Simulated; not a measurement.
# Phonon-limited resistivity of Sm (R-3m), part 2 of 4

Question: is the lattice of Sm (R-3m) stable, and if so, what are its coupling constant and resistivity?

DFT PBEsol, scalar-relativistic, plane waves, norm-conserving pseudopotentials, 4f of the trivalent lanthanide in the core.

So far. Step 2 (Relaxation): The largest force is now 0.0045 eV/Å and the largest stress component 0.019 GPa. Step 3 (Tight relaxation): The largest force is now 2.3e-4 eV/Å and the largest stress component 0.0019 GPa, small enough for phonons. The relaxed cell has a = 3.573, c = 25.756 Å (conventional setting).

### Step 4. Phonons: q 2×2×2, k 6×6×6

Couplings are defined for a stable lattice alone, so phonons come first.

The input, input.yaml:

```yaml
crystal:
  lattice:
    - [1.7863529895, 1.0313513794, 8.5853302509]
    - [-1.7863529895, 1.0313513794, 8.5853302509]
    - [0.0, -2.0627027588, 8.5853302509]
  atoms:
    - { symbol: Sm, position: [0.0, 0.0, 0.0] }
    - { symbol: Sm, position: [0.777517375, 0.777517375, 0.777517375] }
    - { symbol: Sm, position: [0.222482625, 0.222482625, 0.222482625] }
kpoints:
  mp_grid: { grid: [6, 6, 6] }
hamiltonian:
  xc: pbesol
  pseudopotentials:
    kind: nc
    paw: { Sm: "pseudopotentials/pbe/nc/lanthanide_3plus/Sm.nc.paw" }
scf:
  occupations: { method: methfessel_paxton, width: 0.2 }
output:
  eigenvalues: true
phonons:
  method: dfpt
  qmesh: [2, 2, 2]
  temperatures: { t_max: 1000, t_step: 50 }
  qpath:
    path:
      - [[0.0, 0.0, 0.0], [0.5, 0.5, 0.5], [0.8237126, 0.1762874, 0.5]]
      - [[0.5, -0.1762874, 0.1762874], [0.5, 0.0, 0.0], [0.0, 0.0, 0.0], [0.3381437, -0.3381437, 0.0]]
      - [[0.6618563, 0.0, 0.3381437], [0.5, 0.0, 0.5], [0.0, 0.0, 0.0]]
    npoints: 10
```

Command:

```console
> dft run input.yaml --threads 8 --pin off --max-ram 16384MiB --backend cpu --events-out ev --progress --plain --runs-dir out
```

Numbers of over 12 decimals in the logs are rounded to 6 here.

Log:

```text
[...]
Crystal: 3 atoms, lattice volume = 94.903 Å³
Basis set: ecut = 680.284656 eV, 3871 PW (Γ), exchange–correlation on 160×160×160 points (8 copies of the dense FFT grid, shifted against one another)
Bands: 21, of which v1, the nominal top of the filled ones, is band 17 counted from 1 (16 counted from 0)
Symmetry: 12 space group operations
k-points: 32 of 216
[...]
SCF iter   1: F=—  HF=-3263.886497 eV  |F-HF|=—  |Δ(HF+E_count)|=         —  Δρ=1.31e-2  dr2=2.07e-1  ethr=3.10e-3  ⟨swp⟩=5.8  Hψ=6225  notcnv=0
automatic band count: the SCF goes on with 25 bands, as 21 were too few: they end inside the smearing window of the response
[...]
SCF iter   2: F=—  HF=-3263.818100 eV  |F-HF|=—  |Δ(HF+E_count)|=   6.84e-2  S|Δr|=    0.00e0  Δρ=7.49e-3  dr2=7.61e-2  ethr=6.28e-4  ⟨swp⟩=2.0  Hψ=1332  notcnv=0
[...]
SCF iter   9: F=-3263.787702 eV  HF=-3263.787702 eV  |F-HF|=4.55e-13  |Δ(HF+E_count)|=  1.46e-10  S|Δr|=    0.00e0  Δρ=4.77e-8  dr2=1.64e-12  ethr=1.00e-12  ⟨swp⟩=11.4  Hψ=5535  notcnv=0
SCF 1 converged in 9 iterations: F = -3263.787702 eV  dr2 = 1.64e-12
phonons: the bands overlap, so this run is a metal and interpolates without the dipole-dipole term. If the crystal is really an insulator or semiconductor, its LO-TO splitting is missing
NSCF: frozen V_eff on 32 k-points
WARN: eigensolver did not converge in 2 slots of this pass, the one above among them; of largest residual over every band (k=11): 1 band(s) unlocked (lowest unlocked band 24, counted from 0; max residual 1.69e-4 eV among the unlocked bands, 1.69e-4 eV over every band); of lowest unlocked band (k=11): band 24
[...]
DFPT response loops at q = (0, 0, 0) (fractional): preconditioner auto → Kerker (q_TF=auto, 2.288 Å⁻¹) (partly filled bands, converged f_vac=0.000); β = 1.00, the filter's whole step (`scf.mixing.beta` (0.50) is not read by the response loops under this deck's `scf.mixing.preconditioner`; to damp them name `kerker` or `kerker_dos`, under which they read `scf.mixing.beta`, and type it under 1.00, their step now; both keys bind the ground state too); Broyden in place of MSR1
[...]
SCF converged after 9 iterations
Stability not checked: this state was not tested for a lower state beside it, because cold or Methfessel-Paxton smearing, or corrected tetrahedra, fill the levels in a way that the test cannot read (fill_not_monotonic; see scf.lower_state_search)
Free energy (F): -3263.787702 eV
[...]
Internal energy: -3263.789614 eV  (E = F + TS)
E sigma→0 (E₀):  -3263.788180 eV
Entropy (-TS):   0.001911 eV (0.637 meV/atom)
Fermi energy:    11.273629 eV
[...]
--- Band table (eV; the first three rows and the last of 32) ---
  k-point 0: bands = [... 13 lower, 8.9287, 8.9415, 12.2544, 12.2758, 12.6698, 12.6698, 12.9411, 12.9411, ... 4 higher]
  k-point 1: bands = [... 13 lower, 9.4608, 9.6846, 11.3104, 11.4839, 12.0713, 12.3481, 13.1035, 13.1900, ... 4 higher]
  k-point 2: bands = [... 13 lower, 9.5657, 10.1097, 10.6494, 10.7609, 11.8290, 12.6965, 12.8615, 12.9596, ... 4 higher]
  k-point 31: bands = [... 13 lower, 7.6580, 9.0990, 12.3456, 12.4376, 12.6837, 12.6837, 12.9576, 12.9576, ... 4 higher]
--- Phonons (Γ-DFPT): 4 representative perturbations + reference (Σ response iterations 10) ---
  ASR residual: 2.927e-5 → 0.000e0 eV/Å²; symmetrization residual: 3.971e-6 eV/Å²
  ASR residual per site (eV/Å²): 2.93e-5 1.91e-5 1.91e-5
  Γ frequencies (cm⁻¹): 0.00 0.00 0.00 47.35 47.35 51.39 51.39 102.71 105.42
--- Phonons (arbitrary-q DFPT): 4 irreducible q on the 2×2×2 mesh ---
  q = [0.0000, 0.0000, 0.0000] (star 1, of the zone-centre solve; hermiticity 1.94e-6, symmetrization 9.72e-14): -0.00 -0.00 0.00 47.35 47.35 51.39 51.39 102.71 105.42
  q = [0.0000, 0.0000, -0.5000] (star 3, 6 solved perturbations on 68 of 216 k-point pairs; hermiticity 1.09e-6, symmetrization 2.05e-13, the responses' own estimated error 1.8e-4 eV/Å²): 48.79 60.40 76.80 82.05 83.53 92.86 100.62 105.67 111.25
  q = [0.0000, -0.5000, -0.5000] (star 3, 4 solved perturbations in 360 linear systems a pass and spin channel, the states on 112 of 216 k-point pairs; hermiticity 7.02e-7, symmetrization 5.65e-11, the responses' own estimated error 1.8e-4 eV/Å²): 57.16 57.91 65.77 73.52 93.32 96.76 98.85 98.97 112.36
[...]
sum rule: each row above includes the acoustic sum rule's correction from the zone centre's row sums; it moved no ω² by more than (0.23 cm⁻¹)²
  mesh force constants: q→R imaginary residual 1.85e-17; ASR residual 2.927e-5 → 0.000e0 eV/Å²; symmetrization residual 8.882e-15 eV/Å²
  interpolated dispersion: 73 rows × 9 modes
  density of states and harmonic sums: on the 20×20×20 q-mesh, interpolated from the force constants of a 2×2×2 supercell (no non-analytic term)
  largest difference from the sums on the solved wave vectors: F 8.11e-2 eV, S 1.13e-4 and C_V 3.23e-5 eV/K
  zero-point energy: 0.043218 eV/cell   skipped modes (ω ≤ 0): 3   left out of the sums: 4.17e-5 of the cell's modes: C_V's classical limit lies that fraction below 3 k_B per atom; for a crystal, a wire or a layer, F and S can be off by more, and a phonons.interpolated_qmesh denser along its periods is the remedy for the sampling
```

Run time: 2 min. Hardware: 8 threads of Arm Neoverse V2, shared host; peak memory 2.5 GiB.

Reading the cycles: dr2 is the Hartree energy of the density residual (eV), the measure of convergence; HF is the Harris–Foulkes estimate of the energy, which meets the free energy F at convergence.

Numbers from this step:

| Quantity | Value |
| --- | --- |
| zero point energy | 0.04322 eV/cell |
| share of imaginary modes in the plain interpolation between solved wavevectors | 0 |
| highest frequency, solved or plainly interpolated | 112.4 cm⁻¹ |
| Debye temperature (second moment) | 149 K |

Solved on the 2×2×2 mesh alone; all other wavevectors are interpolated. The phonon branches at the labelled points (cm⁻¹):

| point | branch 1 | branch 2 | branch 3 | branch 4 | branch 5 | branch 6 | branch 7 | branch 8 | branch 9 |
| --- | --- | --- | --- | --- | --- | --- | --- | --- | --- |
| Γ | 0 | 0 | 0 | 47 | 47 | 51 | 51 | 103 | 105 |
| T | 30 | 30 | 32 | 32 | 61 | 61 | 61 | 63 | 107 |
| H2 | 63 | 78 | 84 | 86 | 88 | 93 | 99 | 100 | 105 |
| jump to H0 | 63 | 78 | 84 | 86 | 88 | 93 | 99 | 100 | 105 |
| L | 49 | 60 | 77 | 82 | 84 | 93 | 101 | 106 | 111 |
| Γ | 0 | 0 | 0 | 47 | 47 | 51 | 51 | 103 | 105 |
| S0 | 63 | 79 | 82 | 86 | 87 | 94 | 98 | 100 | 106 |
| jump to S2 | 63 | 79 | 82 | 86 | 87 | 94 | 98 | 100 | 106 |
| F | 57 | 58 | 66 | 74 | 93 | 97 | 99 | 99 | 112 |
| Γ | 0 | 0 | 0 | 47 | 47 | 51 | 51 | 103 | 105 |

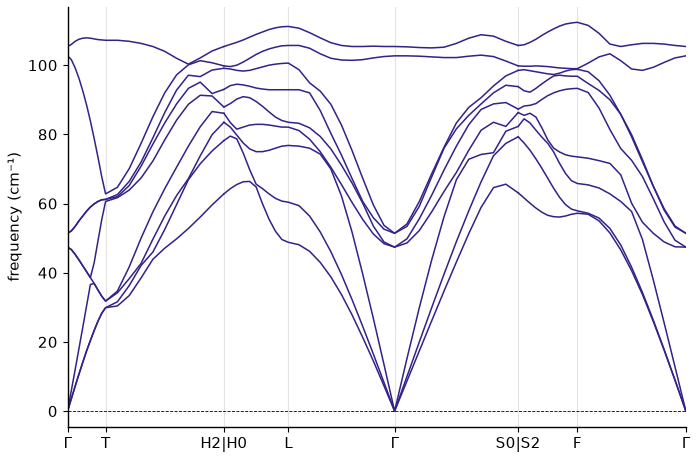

Phonon branches along the path.

Lowest modes at the softest wavevector of the mesh. Modes at q = (0.500, 0.500, 0.500):

| mode | frequency (cm⁻¹) |
| --- | --- |
| 1 | 29.9 |
| 2 | 29.9 |
| 3 | 31.8 |
| 4 | 31.8 |
| 5 | 60.6 |
| 6 | 61.2 |

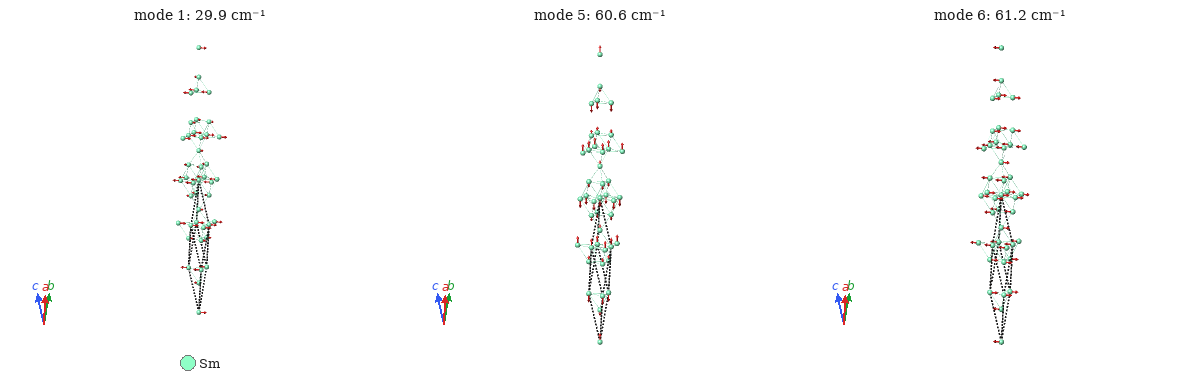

Displacement patterns of modes 1, 5 and 6 at q = (0.500, 0.500, 0.500); arrows are exaggerated. Bonds to atoms that aren't drawn are left out. 2×2×2 cells are drawn. The axes are those of the cell as run, not the conventional ones. Some periodic images of atoms are drawn too.

Among the solved wavevectors the lowest mode, translations apart, is 29.9 cm⁻¹, so these are real on this k mesh.

(Part 2 of 4 ends here.)

[Logs are printed without paths, hosts, clocks, repeated set-up lines and the standing remarks that a program may print on its own settings, such as how far it seeks lower states.]

[Hosts, paths, dates, database ids (printed as entryN), source tags and the programs' standing remarks are cut or masked in the printed files.]
